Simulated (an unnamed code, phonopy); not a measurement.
## BeS: free energy at 0 K against volume, fitted and tested on a withheld row

The database entry behind the starting cell differs from later determinations by our own check (0.1 to 0.3 % short, probably kX units), so it need not match the best structure at ambient conditions.

System: BeS, 1 Be and 1 S in the cell, space group F-43m. From the study “BeS (F-43m): thermal expansion from first principles”.

Method: DFT LDA, scalar-relativistic, plane waves, PAW (unnamed code).

The table, with one value held back:

```
volume (Å³/atom)  free energy at 0 K (meV/atom)
          13.795                           1.38
          13.941                              ?
          14.003                           1.06
          14.088                           1.48
          14.238                           2.95
```

Q: What free energy at 0 K should the row at volume = 13.941 Å³/atom hold? Fit a suitable law to the other rows.

**Law.** Energy against volume follows the Birch–Murnaghan form, which is a polynomial in the Eulerian strain: second order (which fixes B′ at 4), a parabola in t = (V/14.003)^(−2/3) − 1. In symbols, E = c0 + c1 t + c2 t², with free energy at 0 K in meV/atom.

**Fit.** Least squares on 4 rows gives c0 = 1.0612, c1 = -64.8646 and c2 = 9638.07.

```
volume (Å³/atom)           t  computed    fit  computed − fit
          13.795    0.010027      1.38  1.380           0.000
          14.003           0      1.06  1.061          -0.001
          14.088  -0.0040264      1.48  1.479           0.001
          14.238   -0.011034      2.95  2.950           0.000
```

The slope vanishes at t = 0.003365, so the minimum lies at V = 14.003 × (1 + t)^(−3/2) = 13.93 Å³/atom. There B = V d²E/dV² = (4/9)(1 + t)² (d²E/dt²) / V = 99.2 GPa.

**Prediction.** At volume = 13.941 Å³/atom, t = 0.0029627, so the law predicts 0.954 meV/atom. The computed value is 0.95 meV/atom, within one unit of its last digit of the prediction. The row lies between fitted rows, so this is an interpolation.

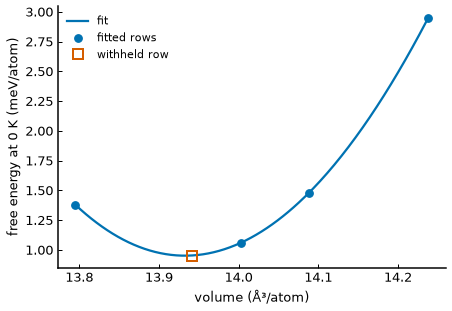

The rows, the fitted law and the withheld row.

Measured cost of this study's runs, whether or not they are used above (unnamed code, LDA, BeS, 2 atoms), all on 4 threads of Arm Neoverse V2, shared host:

| run | k-mesh | cutoff | q-mesh | runs | wall time |
| --- | --- | --- | --- | --- | --- |
| SCF | 6×6×6 | 420 eV | – | 1 | 0.71 s |
| cell relaxation | 8×8×8 | 420 eV | – | 2 | 0.57 to 1.2 s each |
| DFPT phonons and thermal expansion | 8×8×8 | 487.2 eV | 2×2×2 | 1 | 31 s |

[Logs are printed without paths, hosts, clocks, repeated set-up lines and the standing remarks that a program may print on its own settings, such as how far it seeks lower states.]

[Hosts, paths, dates, database ids (printed as entryN), source tags and the programs' standing remarks are cut or masked in the printed files.]

[A step with changed settings may run another functional than the one named; its input shows which.]
